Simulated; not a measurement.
# Phonon branches of LaRhSi₃

LaRhSi₃, tetragonal, space group I4mm (No. 107), a = 4.238 Å and c = 9.799 Å. Frequencies computed with PBEsol from force constants that density-functional perturbation theory gave on 4 × 4 × 4 wavevectors (a plane-wave cutoff of 420 eV and 12 × 12 × 12 k-points), at the computed lattice constants. The density of states beside it is slightly smoothed.

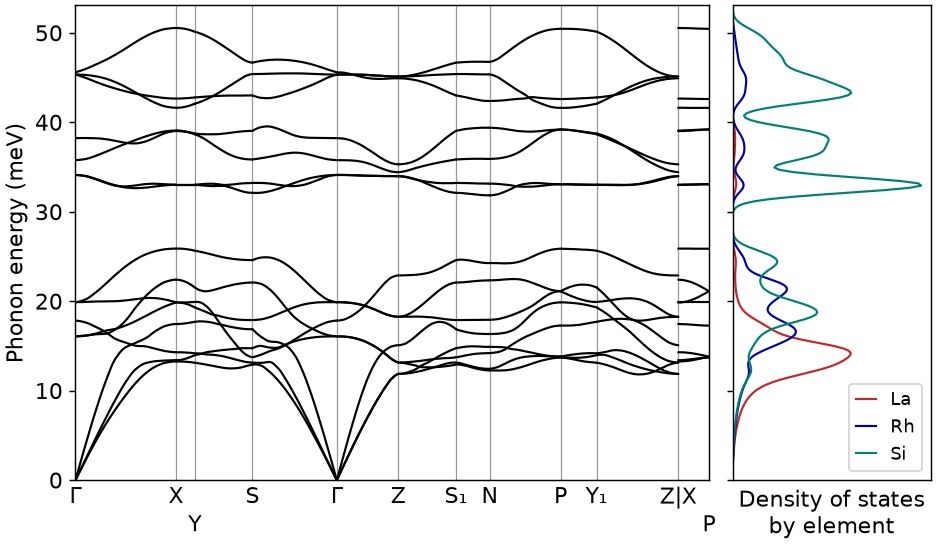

The primitive cell holds five atoms, which makes 15 branches: three acoustic ones and 12 optical ones. Between 25.9 and 31.9 meV there are no modes; this gap parts the lower 8 branches from the upper 7. Half of the modes lie below 23.9 meV, and the density of states is highest near 33.0 meV.

Cost of the run (DFPT phonons, PBEsol, LaSi3Rh, 5 atoms, k-mesh 12×12×12, cutoff 420 eV, q-mesh 4×4×4): 31 s of wall time on 1 × NVIDIA GB200 (shared by up to 2 runs) with 16 threads of Arm Neoverse V2, shared host.
